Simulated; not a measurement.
# The gap of MgI₂ as spectra show it

MgI₂ (space group P3̄m1, No. 164); a = 4.140 Å and c = 6.880 Å. Calculated with the PBEsol functional (a plane-wave cutoff of 420 eV and 12 × 12 × 4 k-points); the density of states was taken on 12 × 12 × 6 k-points. Each shell's density of states is weighted with its atomic cross section and its angular factor (linearly polarised light, analyser at 10°) and broadened (Gaussian of 0.3 eV, Lorentzian of 0.2 eV growing by 0.03 eV per eV of depth). The inverse spectrum is the broadened density of empty states without matrix elements.

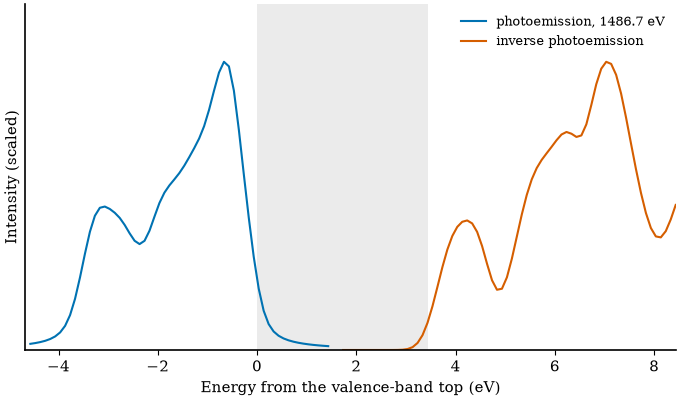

The levels leave a gap of 3.4 eV (shaded). Read at a tenth of each curve's maximum in the plot, the two spectra stand 3.2 eV apart: broadening carries the photoemission edge 0.2 eV into the gap. By the density of states the highest filled states are nearly all I 5p (98 %).

PBEsol as a rule gives too small a gap. Spin–orbit coupling is left out; with I it would split and shift some states.

Measured cost: 4.5 s on 4 threads of Intel Xeon Platinum 8488C (Sapphire Rapids), shared host (SCF, fields at the nuclei and DOS, PBEsol, MgI2, 3 atoms, k-mesh 12×12×4, cutoff 420 eV, dense mesh 12×12×6).
